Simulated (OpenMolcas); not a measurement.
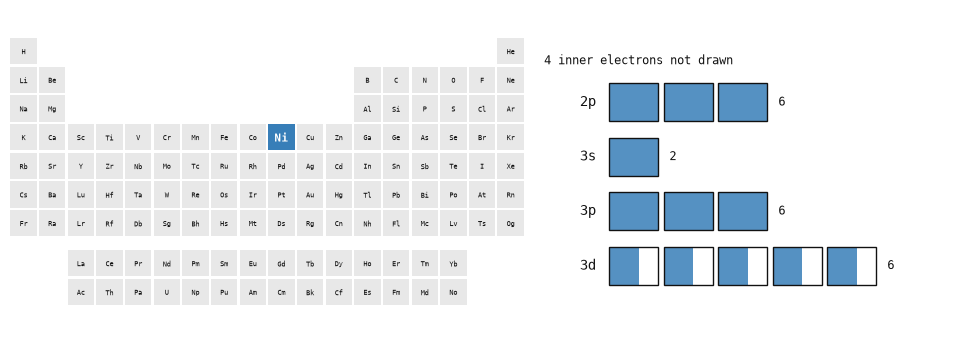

Figure 1. Left, the place of nickel in the periodic table; right, the outer shells of the leading configuration of the lowest level: a box for each of the 2l + 1 orbitals, shaded by the share of the shell that is filled, with the electron count at the right.

Multiconfigurational calculation for Ni⁴⁺

Ni⁴⁺, among 6 point charges of −2 e at 1.72 Å, tetragonal octahedron (D4h), axial distortion 1.1, whose field is part of the energies. Computed at this level: state-averaged SS-CASPT2, IPEA shift 0.25, imaginary shift 0.1 hartree, closed shells 3s 3p correlated, active space 6 electrons in the shell 3d, basis ANO-RCC-VDZP, DKH2 scalar Hamiltonian, spin-orbit coupling by RASSI with atomic mean-field integrals (OpenMolcas).

## Log (extracts)
```
--- CASPT2 ---
Orbital specifications:
      -----------------------

      Symmetry species                           1   2
                                                ag  au
      Frozen orbitals                            2   3
      Inactive orbitals                          1   3
      Active orbitals                            5   0
      Secondary orbitals                         7  13
      Deleted orbitals                           0   0
      Number of basis functions                 15  19
Type of calculation                        SS-CASPT2
      Fock operator                              state-specific
      IPEA shift                                 0.25
      Real shift                                 0.00
      Imaginary shift                            0.10
      The input orbitals will be transformed to quasi-canonical
Reference energy:       -1529.3365736959
      E2 (Non-variational):      -0.2972151544
      Shift correction:          -0.0000539211
      E2 (Variational):          -0.2972690756
      Total energy:           -1529.6338427714
      Residual norm:              0.0000004719
      Reference weight:           0.96441
      Contributions to the CASPT2 correlation energy
      Active & Virtual Only:         -0.0859210731
      One Inactive Excited:          -0.1477499119
      Two Inactive Excited:          -0.0635441694
Reference energy:       -1529.3365736959
      E2 (Non-variational):      -0.2972151544
      Shift correction:          -0.0000539211
      E2 (Variational):          -0.2972690756
      Total energy:           -1529.6338427714
      Residual norm:              0.0000004719
      Reference weight:           0.96441
      Contributions to the CASPT2 correlation energy
      Active & Virtual Only:         -0.0859210731
      One Inactive Excited:          -0.1477499119
      Two Inactive Excited:          -0.0635441694
::    CASPT2 Root  1     Total energy:  -1529.63384277
::    CASPT2 Root  2     Total energy:  -1529.63384277
::    CASPT2 Root  3     Total energy:  -1529.62371709
::    CASPT2 Root  4     Total energy:  -1529.61855346
::    CASPT2 Root  5     Total energy:  -1529.60013213
--- CASPT2 ---
Orbital specifications:
      -----------------------

      Symmetry species                           1   2
                                                ag  au
      Frozen orbitals                            2   3
      Inactive orbitals                          1   3
      Active orbitals                            5   0
      Secondary orbitals                         7  13
      Deleted orbitals                           0   0
      Number of basis functions                 15  19
Type of calculation                        SS-CASPT2
      Fock operator                              state-specific
      IPEA shift                                 0.25
      Real shift                                 0.00
      Imaginary shift                            0.10
      The input orbitals will be transformed to quasi-canonical
Reference energy:       -1529.2098744018
      E2 (Non-variational):      -0.3014883322
      Shift correction:          -0.0000539575
      E2 (Variational):          -0.3015422897
      Total energy:           -1529.5114166914
      Residual norm:              0.0000004348
      Reference weight:           0.96420
      Contributions to the CASPT2 correlation energy
      Active & Virtual Only:         -0.0860451236
      One Inactive Excited:          -0.1542408507
      Two Inactive Excited:          -0.0612023579
Reference energy:       -1529.2098744018
      E2 (Non-variational):      -0.3014883324
      Shift correction:          -0.0000539575
      E2 (Variational):          -0.3015422899
      Total energy:           -1529.5114166916
      Residual norm:              0.0000004348
      Reference weight:           0.96420
      Contributions to the CASPT2 correlation energy
      Active & Virtual Only:         -0.0860451228
      One Inactive Excited:          -0.1542408507
      Two Inactive Excited:          -0.0612023590
::    CASPT2 Root  1     Total energy:  -1529.51141669
::    CASPT2 Root  2     Total energy:  -1529.51141669
::    CASPT2 Root  3     Total energy:  -1529.50662723
::    CASPT2 Root  4     Total energy:  -1529.50509900
::    CASPT2 Root  5     Total energy:  -1529.50112093
::    CASPT2 Root  6     Total energy:  -1529.50112092
::    CASPT2 Root  7     Total energy:  -1529.49879892
::    CASPT2 Root  8     Total energy:  -1529.49974730
::    CASPT2 Root  9     Total energy:  -1529.49974730
::    CASPT2 Root 10     Total energy:  -1529.49178003
::    CASPT2 Root 11     Total energy:  -1529.48940409
::    CASPT2 Root 12     Total energy:  -1529.49503305
::    CASPT2 Root 13     Total energy:  -1529.49503305
::    CASPT2 Root 14     Total energy:  -1529.49656278
::    CASPT2 Root 15     Total energy:  -1529.48603742
::    CASPT2 Root 16     Total energy:  -1529.48155336
::    CASPT2 Root 17     Total energy:  -1529.48155337
::    CASPT2 Root 18     Total energy:  -1529.48157760
::    CASPT2 Root 19     Total energy:  -1529.47899126
::    CASPT2 Root 20     Total energy:  -1529.47899126
::    CASPT2 Root 21     Total energy:  -1529.46905087
::    CASPT2 Root 22     Total energy:  -1529.47353979
::    CASPT2 Root 23     Total energy:  -1529.47201160
::    CASPT2 Root 24     Total energy:  -1529.47201160
::    CASPT2 Root 25     Total energy:  -1529.46420063
::    CASPT2 Root 26     Total energy:  -1529.45826765
::    CASPT2 Root 27     Total energy:  -1529.45442925
::    CASPT2 Root 28     Total energy:  -1529.45347644
::    CASPT2 Root 29     Total energy:  -1529.44895277
::    CASPT2 Root 30     Total energy:  -1529.44895277
--- CASPT2 ---
Orbital specifications:
      -----------------------

      Symmetry species                           1   2
                                                ag  au
      Frozen orbitals                            2   3
      Inactive orbitals                          1   3
      Active orbitals                            5   0
      Secondary orbitals                         7  13
      Deleted orbitals                           0   0
      Number of basis functions                 15  19
Type of calculation                        SS-CASPT2
      Fock operator                              state-specific
      IPEA shift                                 0.25
      Real shift                                 0.00
      Imaginary shift                            0.10
      The input orbitals will be transformed to quasi-canonical
Reference energy:       -1529.1550565393
      E2 (Non-variational):      -0.2970430002
      Shift correction:          -0.0000480943
      E2 (Variational):          -0.2970910945
      Total energy:           -1529.4521476338
      Residual norm:              0.0000009990
      Reference weight:           0.96586
      Contributions to the CASPT2 correlation energy
      Active & Virtual Only:         -0.0849445032
      One Inactive Excited:          -0.1507882486
      Two Inactive Excited:          -0.0613102484
Reference energy:       -1529.1465444510
      E2 (Non-variational):      -0.3008511228
      Shift correction:          -0.0000521139
      E2 (Variational):          -0.3009032368
      Total energy:           -1529.4474476877
      Residual norm:              0.0000002993
      Reference weight:           0.96455
      Contributions to the CASPT2 correlation energy
      Active & Virtual Only:         -0.0854404742
      One Inactive Excited:          -0.1565614056
      Two Inactive Excited:          -0.0588492430
::    CASPT2 Root  1     Total energy:  -1529.45214763
::    CASPT2 Root  2     Total energy:  -1529.44744769
::    CASPT2 Root  3     Total energy:  -1529.44744769
::    CASPT2 Root  4     Total energy:  -1529.44285443
::    CASPT2 Root  5     Total energy:  -1529.43772715
::    CASPT2 Root  6     Total energy:  -1529.43772715
::    CASPT2 Root  7     Total energy:  -1529.43490169
::    CASPT2 Root  8     Total energy:  -1529.43429636
::    CASPT2 Root  9     Total energy:  -1529.43015554
::    CASPT2 Root 10     Total energy:  -1529.42681566
::    CASPT2 Root 11     Total energy:  -1529.43076008
::    CASPT2 Root 12     Total energy:  -1529.42609725
::    CASPT2 Root 13     Total energy:  -1529.42609725
::    CASPT2 Root 14     Total energy:  -1529.42645194
::    CASPT2 Root 15     Total energy:  -1529.41426571
::    CASPT2 Root 16     Total energy:  -1529.41426571
::    CASPT2 Root 17     Total energy:  -1529.42282887
::    CASPT2 Root 18     Total energy:  -1529.41236181
::    CASPT2 Root 19     Total energy:  -1529.41159549
::    CASPT2 Root 20     Total energy:  -1529.40868347
::    CASPT2 Root 21     Total energy:  -1529.40788191
::    CASPT2 Root 22     Total energy:  -1529.40788191
::    CASPT2 Root 23     Total energy:  -1529.41006929
::    CASPT2 Root 24     Total energy:  -1529.39628803
::    CASPT2 Root 25     Total energy:  -1529.39993336
::    CASPT2 Root 26     Total energy:  -1529.39993336
::    CASPT2 Root 27     Total energy:  -1529.38649881
::    CASPT2 Root 28     Total energy:  -1529.37693910
::    CASPT2 Root 29     Total energy:  -1529.35527086
::    CASPT2 Root 30     Total energy:  -1529.35527086
```

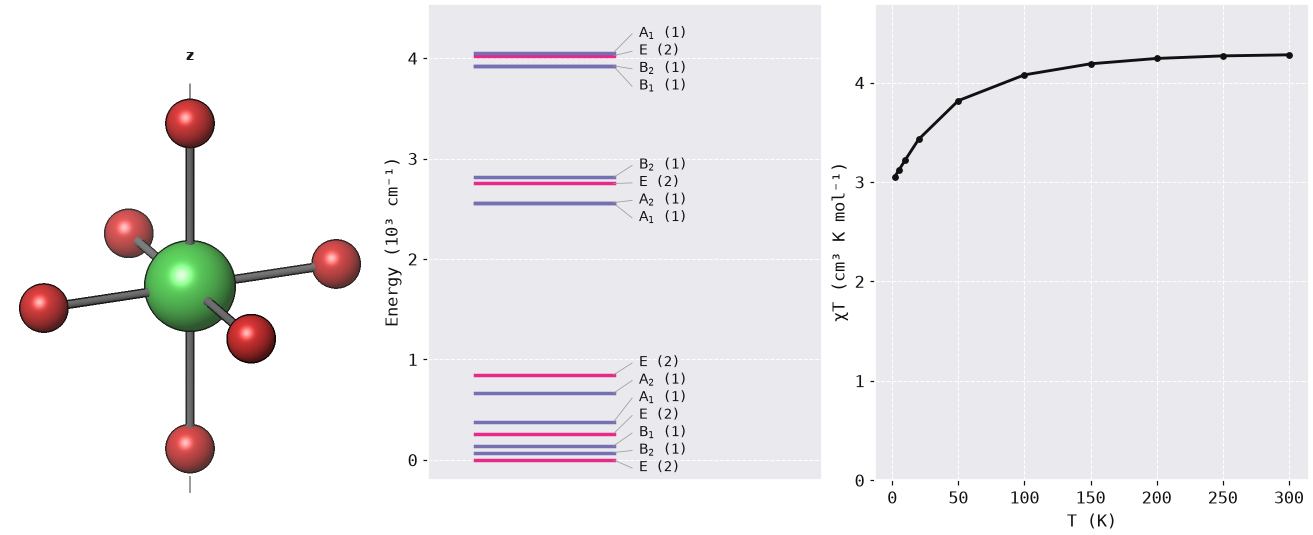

Figure 2. Ni⁴⁺ (3d⁶) among 6 point charges of −2 e at 1.72 Å, arranged as: tetragonal octahedron (D4h), axial distortion 1.1, with its levels and susceptibility. Labels give the representation in O, Td, D4 or D3 as the site allows (double group for half-integer spin) where it could be assigned and, in brackets, the degeneracy; spin-free states, where drawn, share the zero of the spin-orbit levels. Powder susceptibility by Van Vleck's formula. The ground level is E, doubly degenerate, 100 % from states of spin multiplicity 5. Its principal g values are 0.00, 0.00 and 9.81, easy-axis. The next level lies at 73 cm⁻¹ (B₂). χT is 3.05 cm³ K mol⁻¹ at 2 K and 4.28 at 300 K, an effective moment of 5.85 μB.

## Input file
```
&GATEWAY
Coord
1

Ni 0.0 0.0 0.0
Basis=ANO-RCC-VDZP
Group=XYZ
NoMove
AngMom=0.0 0.0 0.0
AMFI
XField
3 Angstrom 0
1.720000 0.000000 0.000000 -2.000000
0.000000 1.720000 0.000000 -2.000000
0.000000 0.000000 1.892000 -2.000000
&SEWARD
&RASSCF
FileOrb=start.orb
Symmetry=1
Spin=5
nActEl=6 0 0
Inactive=3 6
Ras2=5 0
CIRoot=5 5 1
SDav=5
CIMx=300
Iter=120 100
PrWF=0.3
OrbListing=Nothing
MaxOrb=0
>>> COPY $Project.JobIph JOB001
&RASSCF
FileOrb=start.orb
Symmetry=1
Spin=3
nActEl=6 0 0
Inactive=3 6
Ras2=5 0
CIRoot=45 45 1
SDav=45
CIMx=300
Iter=120 100
PrWF=0.3
OrbListing=Nothing
MaxOrb=0
>>> COPY $Project.JobIph JOB002
&RASSCF
FileOrb=start.orb
Symmetry=1
Spin=1
nActEl=6 0 0
Inactive=3 6
Ras2=5 0
CIRoot=50 50 1
SDav=50
CIMx=300
Iter=120 100
PrWF=0.3
OrbListing=Nothing
MaxOrb=0
>>> COPY $Project.JobIph JOB003
&RASSI
NrOfJobIphs=3 5 45 50
1 2 3 4 5
1 2 3 4 5 6 7 8 9 10 11 12 13 14 15 16 17 18 19 20 21 22 23 24 25 26 27
28 29 30 31 32 33 34 35 36 37 38 39 40 41 42 43 44 45
1 2 3 4 5 6 7 8 9 10 11 12 13 14 15 16 17 18 19 20 21 22 23 24 25 26 27
28 29 30 31 32 33 34 35 36 37 38 39 40 41 42 43 44 45 46 47 48 49 50
IphNames
JOB001
JOB002
JOB003
EJob
SpinOrbit
DIPRint=1.0
SOCoupling=1000.0
Subsets=2
Property=9
'ANGMOM' 1 'ANGMOM' 2 'ANGMOM' 3 'MLTPL  1' 1 'MLTPL  1' 2 'MLTPL  1' 3
'AMFI' 1 'AMFI' 2 'AMFI' 3
SOProperty=3
'ANGMOM' 1 'ANGMOM' 2 'ANGMOM' 3
>>> COPY JOB001 $Project.JobIph
&CASPT2
Multistate=5 1 2 3 4 5
NoMult
Frozen=2 3
IPEA=0.25
Imaginary=0.1
MaxIter=60
WThr=0.0 0.3 0.05
PrWF=0.5
NoMix
>>> COPY JOB002 $Project.JobIph
&CASPT2
Multistate=45 1 2 3 4 5 6 7 8 9 10 11 12 13 14 15 16 17 18 19 20 21 22
23 24 25 26 27 28 29 30 31 32 33 34 35 36 37 38 39 40 41 42 43 44 45
NoMult
Frozen=2 3
IPEA=0.25
Imaginary=0.1
MaxIter=60
WThr=0.0 0.3 0.05
PrWF=0.5
NoMix
>>> COPY JOB003 $Project.JobIph
&CASPT2
Multistate=50 1 2 3 4 5 6 7 8 9 10 11 12 13 14 15 16 17 18 19 20 21 22
23 24 25 26 27 28 29 30 31 32 33 34 35 36 37 38 39 40 41 42 43 44 45 46
47 48 49 50
NoMult
Frozen=2 3
IPEA=0.25
Imaginary=0.1
MaxIter=60
WThr=0.0 0.3 0.05
PrWF=0.5
NoMix
```

The file start.orb holds starting orbitals from an earlier step. A driver script formed the levels outside the program, from RASSI's spin-orbit matrix and the CASPT2 energies (for multi-state variants, the effective Hamiltonian), averaged over the components of each term or state. The log and the time are those of the CASPT2 step.

Run as:
```bash
OMP_NUM_THREADS=1 MOLCAS_MEM=1689 MOLCAS_PROJECT=a pymolcas a.inp > a.log  # once for each step of the input, in one work folder
```

## Results in brief

- outcome: converged
- energy of the lowest spin-free term: −1529.63384 hartree
- energy of the lowest spin-orbit level: −1529.63637 hartree
- CASPT2 correlation energy: −0.2973 hartree
- largest spread among components of a term: 0.0 cm⁻¹
- lowest reference weight: 0.955
- hardware: 1 CPU thread, shared host
- wall time: 6.5 s

## Notes

Limits: point charges lack covalency, field too small at true ligand charges; small active space favours high spin, ground spin may be wrong.
